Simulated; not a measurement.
# Moving the knobs of a GW run on GaSb (F-43m)

Aim: change settings of a G0W0 run on GaSb (F-43m) and see what moves.

Main program and level: unnamed code; G0W0 on r2SCAN, plane waves, PAW; PAW set soft_1.

The database entry behind the starting cell differs from later determinations by our own check (about 0.4 % long), so it need not match the best structure at ambient conditions.

### Step 1. The structure

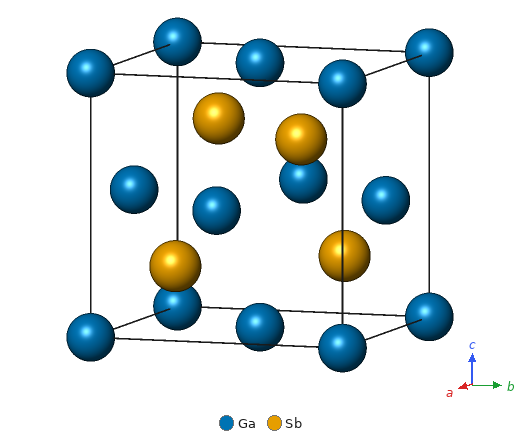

The cell as given, slightly off an axis (gallium blue, antimony orange). This picture shows the conventional cell, with its axes. Some periodic images of atoms are drawn too.

As a file:

```cif
data_structure
_symmetry_space_group_name_H-M 'P 1'
_symmetry_Int_Tables_number 1
_cell_length_a 4.3261
_cell_length_b 4.3261
_cell_length_c 4.3261
_cell_angle_alpha 60.000
_cell_angle_beta 60.000
_cell_angle_gamma 60.000
_cell_volume 57.25
loop_
_atom_site_label
_atom_site_type_symbol
_atom_site_fract_x
_atom_site_fract_y
_atom_site_fract_z
_atom_site_occupancy
Ga1 Ga 0.00000 0.00000 0.00000 1
Sb2 Sb 0.25000 0.25000 0.25000 1
```

The cell and positions come from the Crystallography Open Database and are kept as given unless a step says otherwise. Spin-orbit coupling is left out unless a step names it.

### Step 2. The base run: 4×4×4 mesh, 129 empty bands, screening to 100 eV, PAW set soft_1 files

G0W0 replaces the xc potential by the self-energy, built once from these orbitals. Only a window of levels is corrected, while the sums run over the empty bands that the input names. This step takes PAW set soft_1 files.

input.yaml reads:

```yaml
crystal:
  lattice:
    - [0.0, 3.059, 3.059]
    - [3.059, 0.0, 3.059]
    - [3.059, 3.059, 0.0]
  atoms:
    - { symbol: Ga, position: [0.0, 0.0, 0.0] }
    - { symbol: Sb, position: [0.25, 0.25, 0.25] }
kpoints:
  mp_grid: { grid: [4, 4, 4] }
hamiltonian:
  xc: r2scan
  pseudopotentials: { kind: paw, paw: { folder: soft_1 } }
scf:
  occupations: { method: fixed }
gw:
  n_empty_bands: 129
  ecut_chi: 100
  qp_bands: [v2, c2]
  qp_kpoints: band_edges
  screening: { model: contour_deformation }
```

The run is started by

```sh
$ dft run input.yaml --threads 3 --pin off --max-ram 92160MiB --backend cuda --events-out ev --progress --plain --runs-dir out --devices 1 --max-vram 13GiB
```

Numbers of over 12 decimals in the logs are rounded to 6 here.

Log:

```text
GPUs: using 1 of 1 available (devices: 1).
Engine: dft, x86_64-unknown-linux-gnu
Pseudopotentials: kind: paw
Pseudopotential: Ga, paw, valence charge 13, recommended cutoff 500 eV (meta_gga), soft_1/Ga.paw
Pseudopotential: Sb, paw, valence charge 15, recommended cutoff 500 eV (meta_gga), soft_1/Sb.paw
Functional definition: r2SCAN
  parameter k0 = 0.174
  parameter k1 = 0.065
  parameter a1 = 4.9479
  exchange = r2scan_x(k0 = k0, k1 = k1, a1 = a1)
  correlation = r2scan_c
device memory: the entry about to start is reckoned to put 1.4 GiB on a device that reports 71.7 GiB free (of which the cap on the GPU budget leaves the run 13.0 GiB)
GPU FFT provider: cuFFT
GPU libraries: cuBLAS 13.8.2, cuFFT 12.4.0, cuSOLVER 12.3.4
Crystal: 2 atoms, lattice volume = 57.249 Å³
Basis set: ecut = 500 eV, 1459 PW (Γ), exchange–correlation on 128×128×128 points (64 copies of the dense FFT grid, shifted against one another)
Bands: 18, of which v1, the nominal top of the filled ones, is band 14 counted from 1 (13 counted from 0)
Symmetry: 24 space group operations
Space group: F-43m (ITA 216), of the structure as read, at distance tolerance 3.9e-5 Å
k-points: 8 of 64 (time reversal used)
Non-local potential: Ga, projectors of the file, l = 0: 2, l = 1: 2, l = 2: 3, l = 3: 1
Non-local potential: Sb, projectors of the file, l = 0: 2, l = 1: 2, l = 2: 2, l = 3: 1
PAW form: soft (Blöchl's): semilocal exchange-correlation on the pseudo side does not see the compensation charge
PAW frozen core: Ga, regenerated for the run's functional (the file was generated under x = pbe(κ = 0.804, μ = 0.219515), c = pbe(β = 0.066725))
PAW frozen core: Sb, regenerated for the run's functional (the file was generated under x = pbe(κ = 0.804, μ = 0.219515), c = pbe(β = 0.066725))
PAW one-centre angular grid: Ga, 590 points (default); XC on 160 Gauss nodes
PAW one-centre angular grid: Sb, 590 points (default); XC on 160 Gauss nodes
Initial density: superposition of atomic densities (chi_scale 0.1, normalization cell, long waves kept (reshape's long-wave potential 0.00 eV rms))
Initial wavefunctions: pseudopotential atomic-orbital guess
GPU buffer pool allocated for 32768 grid points (all kernels)
GPU transforms: local potential and band sums: pruned to the plane-wave sphere, on 32×32×32
Functional: x = r2scan, c = r2scan; τ floored in thin density (d = 2e-4 eV/Å³)
iter 1 solved again at ethr=1.86e-3 eV; its pass at ethr=3.10e-3 eV (dr2=5.21e-1 eV) is discarded
SCF iter   1: F=—  HF=-10289.702810 eV  |F-HF|=—  |Δ(HF+E_count)|=         —  Δρ=3.85e-2  dr2=5.19e-1  dr2_τ=5.50e-3  ethr=1.86e-3  ⟨swp⟩=1.0  Hψ=846  notcnv=0  defer=8
preconditioner: auto → none  [insulator: Δε(μ)=0.161 eV  Ē_g=15.509 eV  n_scr=14 (ndim 8)  ℏωp=20.8 eV  f_vac=0.007  ε∞_Penn≈2.8]
[...]
E_paw        = -6575.810460  (= ΣΔE_a)
  E_vpaw       = -795.781692  (= ΣTr[D̂ρ^β])
  E_aug_tail   = 0.000080  (compensation charges beyond the density's cutoff)
  E_vtau       = 8.574566  (kinetic-family band-sum trace: ∫τ·v_τ [+ j·A + Jᵃ·Aᵃ] dr)
  E_ewald      = -2493.919138
  E_core_change = -0.147008  (= ΣΔE_core)
  E_smearing   = -0.000000  (= −TS)
  E_closure    = 0.000000  (closes the sum)
  Σ components = -10289.758762   (vs F -10289.758762, Δ=0.00e0)
--- Band table (eV; the first three rows and the last of 8) ---
  k-point 0: bands = [... 10 lower, -4.2581, 7.6639, 7.6639, 7.6639, 8.1342, 10.6448, 10.6448, 10.6448]
  k-point 1: bands = [... 10 lower, -3.6066, 3.5688, 6.9278, 6.9278, 8.7654, 11.5589, 11.5589, 13.3164]
  k-point 2: bands = [... 10 lower, -2.5328, 1.0898, 6.4499, 6.4499, 8.3563, 11.6825, 11.6825, 14.5714]
  k-point 7: bands = [... 10 lower, -1.5989, 0.7695, 4.1843, 4.4117, 11.6862, 12.2816, 12.4793, 12.7647]
--- G₀W₀: contour deformation, 8 samples at zero and on the imaginary axis and 2 off it, 64 q-points, 129 empty bands' worth ---
  eigenvalues of the whole cell's RPA ε∞ on this k-mesh (on a slab, of 1 + 4πα/V) = 154.4435, 154.4435, 154.4435; static W/v taken at q = 0 is 0.006475
  bands read: the sum over 143 bands ends inside a degenerate multiplet in 2 slots, whose members it reads at an even weight; the widest, k=0: bands 142 to 144 (counted from 1) at 2/3 each
  gw.qp_kpoints: band_edges: 5 of 8 stored k-points solved, in 1 pass; an edge of the gap read off the rows below is read off those points alone
    valence top: of the k-points left out ik 5 came nearest to being solved in a further pass, in band 14 (counted from 1, as in the quasiparticle table): it holds the edge there only if its correction is more favourable than any solved in that band by at least 1.287 eV; those differ by 0.016 eV
    conduction bottom: of the k-points left out ik 4 came nearest to being solved in a further pass, in band 15 (counted from 1, as in the quasiparticle table): it holds the edge there only if its correction is more favourable than any solved in that band by at least 1.090 eV; those differ by 0.281 eV
    ik  band        ε_KS         Σx   Σc(E_QP)       V_xc       Z   E_QP_lin       E_QP  E_QP is
     0    13      7.6639   -15.6564     1.0160   -14.4051  0.7676     7.4268     7.4286  root
     0    14      7.6639   -15.6564     1.0160   -14.4051  0.7676     7.4268     7.4286  root
     0    15      8.1342   -11.6536    -3.9834   -15.8703  0.7707     8.3693     8.3675  root
     0    16     10.6448    -7.5756    -4.0433   -11.6823  0.7578    10.7083    10.7082  root
     1    13      6.9278   -15.1599     1.1695   -13.7553  0.7619     6.6907     6.6926  root
     1    14      6.9278   -15.1599     1.1695   -13.7553  0.7619     6.6907     6.6926  root
     1    15      8.7654    -9.2885    -3.8274   -13.2181  0.7700     8.8679     8.8675  root
     1    16     11.5589    -7.6051    -4.2702   -11.9069  0.7563    11.5905    11.5905  root
[...]
6    13      4.9676   -14.5840     1.8693   -12.4640  0.7328     4.7141     4.7169  root
     6    14      4.9676   -14.5840     1.8693   -12.4640  0.7328     4.7141     4.7169  root
     6    15      8.7857    -7.5301    -3.6257   -11.1084  0.7748     8.7384     8.7383  root
     6    16      9.1383    -6.3467    -3.7416    -9.9287  0.7792     8.9795     8.9787  root
[key lines of the parts left out:]
SCF converged after 7 iterations
Free energy (F): -10289.758762 eV
Fermi energy:    7.663936 eV
```

It took 15 s on 1 × NVIDIA H100 80GB HBM3 (shared by 6 runs) with 3 threads of AMD EPYC 7R13 (Zen 3), shared host; peak memory 1.2 GiB; 6.6 s of CPU time.

In the SCF lines HF is the Harris–Foulkes energy and dr2 the Hartree energy of the density residual, in eV; the loop may stop once dr2 is under the threshold and the program's other checks hold. Hψ counts applications of the Hamiltonian.

This step gave:

```
bands summed                                 : 143
RPA ε∞ on this mesh (eigenvalues)            : 154.4, 154.4, 154.4
plane waves in the screening matrix          : 137
q-points in the mesh                         : 64
G0W0 gap on the mesh                         : 0.9389 eV
k of the valence top                         : 0, 0, 0
k of the conduction bottom                   : 0, 0, 0
starting gap on the mesh                     : 0.4703 eV
Z at the valence top                         : 0.7676
Z at the conduction bottom                   : 0.7707
least direct G0W0 gap on the computed points : 0.9389 eV
```

The gap on the mesh goes from 0.47 eV to 0.94 eV, a correction of +0.47 eV. Between the two edge states, bare exchange in place of the xc potential would open the gap by 5.47 eV, and correlation takes back 5.00 eV.

### Step 3. Variant: coarser q mesh

Edit input.yaml of step 2 so:

```diff
@@ -21 +21,2 @@
   screening: { model: contour_deformation }
+  q_mesh: [2, 2, 2]
```

Log:

```text
GPUs: using 1 of 1 available (devices: 1).
[...]
GPU FFT provider: cuFFT
GPU libraries: cuBLAS 13.8.2, cuFFT 12.4.0, cuSOLVER 12.3.4
Crystal: 2 atoms, lattice volume = 57.249 Å³
Basis set: ecut = 500 eV, 1459 PW (Γ), exchange–correlation on 128×128×128 points (64 copies of the dense FFT grid, shifted against one another)
Bands: 18, of which v1, the nominal top of the filled ones, is band 14 counted from 1 (13 counted from 0)
Symmetry: 24 space group operations
[...]
k-points: 8 of 64 (time reversal used)
[...]
GPU buffer pool allocated for 32768 grid points (all kernels)
[...]
SCF iter   7: F=-10289.758762 eV  HF=-10289.758762 eV  |F-HF|=2.49e-8  |Δ(HF+E_count)|=   1.80e-7  Δρ=1.10e-5  dr2=3.85e-8  dr2_τ=7.07e-10  ethr=3.57e-10  ⟨swp⟩=6.2  Hψ=679  notcnv=0
SCF 1 converged in 7 iterations: F = -10289.758762 eV  dr2 = 3.85e-8
[...]
NSCF: frozen V_eff on 8 k-points
[...]
G₀W₀ screening: q 1/3
[... further progress lines ...]
[...]
SCF converged after 7 iterations
Free energy (F): -10289.758762 eV
[...]
Internal energy: -10289.758762 eV  (E = F + TS)
E sigma→0 (E₀):  -10289.758762 eV
Fermi energy:    7.663936 eV
[...]
--- Band table (eV; the first three rows and the last of 8) ---
  k-point 0: bands = [... 10 lower, -4.2581, 7.6639, 7.6639, 7.6639, 8.1342, 10.6448, 10.6448, 10.6448]
  k-point 1: bands = [... 10 lower, -3.6066, 3.5688, 6.9278, 6.9278, 8.7654, 11.5589, 11.5589, 13.3164]
  k-point 2: bands = [... 10 lower, -2.5328, 1.0898, 6.4499, 6.4499, 8.3563, 11.6825, 11.6825, 14.5714]
  k-point 7: bands = [... 10 lower, -1.5989, 0.7695, 4.1843, 4.4117, 11.6862, 12.2816, 12.4793, 12.7647]
[...]
0    13      7.6639   -16.8924     2.1800   -14.4051  0.7357     7.3505     7.3566  root
     0    14      7.6639   -16.8924     2.1800   -14.4051  0.7357     7.3505     7.3566  root
     0    15      8.1342   -10.5533    -5.0766   -15.8703  0.7347     8.3781     8.3746  root
     0    16     10.6448    -7.0015    -4.6776   -11.6823  0.7309    10.6480    10.6480  root
     1    13      6.9278   -16.1899     2.1796   -13.7553  0.7355     6.6686     6.6727  root
     1    14      6.9278   -16.1899     2.1796   -13.7553  0.7355     6.6686     6.6727  root
     1    15      8.7654    -8.2040    -4.8728   -13.2181  0.7392     8.9078     8.9067  root
     1    16     11.5589    -7.3193    -4.6558   -11.9069  0.7327    11.4909    11.4907  root
[...]
6    13      4.9676   -15.1108     2.4153   -12.4640  0.7133     4.7326     4.7362  root
     6    14      4.9676   -15.1108     2.4153   -12.4640  0.7133     4.7326     4.7362  root
     6    15      8.7857    -6.7234    -4.4611   -11.1084  0.7429     8.7099     8.7096  root
     6    16      9.1383    -5.6108    -4.5069    -9.9287  0.7480     8.9510     8.9494  root
```

Wall time 8 s (1 × NVIDIA H100 80GB HBM3 (shared by 6 runs) with 3 threads); peak memory 1.1 GiB; 9.3 s of CPU time.

Against the base:

```csv
setting,base,variant
q mesh,-,"[2, 2, 2]"
```

```csv
quantity,variant,base
starting gap on the mesh,0.470,0.470
G0W0 gap on the mesh,1.018,0.939
least direct G0W0 gap on the computed points,1.018,0.939
Z at the valence top,0.736,0.768
Z at the conduction bottom,0.735,0.771
```

### Step 4. Results

```
base           : 0.94 eV, 15 s
coarser q mesh : 1.02 eV, 8 s
```

Coarser q mesh: the gap moves by +0.08 eV; such settings are too crude to quote. All runs here use a coarse mesh and modest cutoffs; they test settings and are not final values. The 4×4×4 mesh is coarse for this cell (its supercell is 17 Å along the shortest edge). The RPA ε∞ on it, from the r2SCAN start, is 154.44; such meshes misread the long-range screening, most where the gap is narrow. On this mesh the RPA ε∞ passes 90, more than nearly any semiconductor shows; a coarse mesh does this where one point with a narrow direct gap carries much weight. The screening is then too strong, and the G0W0 gap should not be taken as the material's. The many-body steps are scalar-relativistic: spin-orbit coupling is not in them.

[Paths, hosts, dates, memory and timing lines, banners, echoed tables and standing remarks are left out of the program output.]

[Logs are printed without paths, hosts, clocks, repeated set-up lines and the standing remarks that a program may print on its own settings, such as how far it seeks lower states.]

[Runs of the session that timed out or met a known fault of the program may be left out.]

[Cells called generated may have been cut or substituted from an entry of the Crystallography Open Database or the Materials Project.]

[Hosts, paths, dates, database ids (printed as entryN), source tags and the programs' standing remarks are cut or masked in the printed files.]
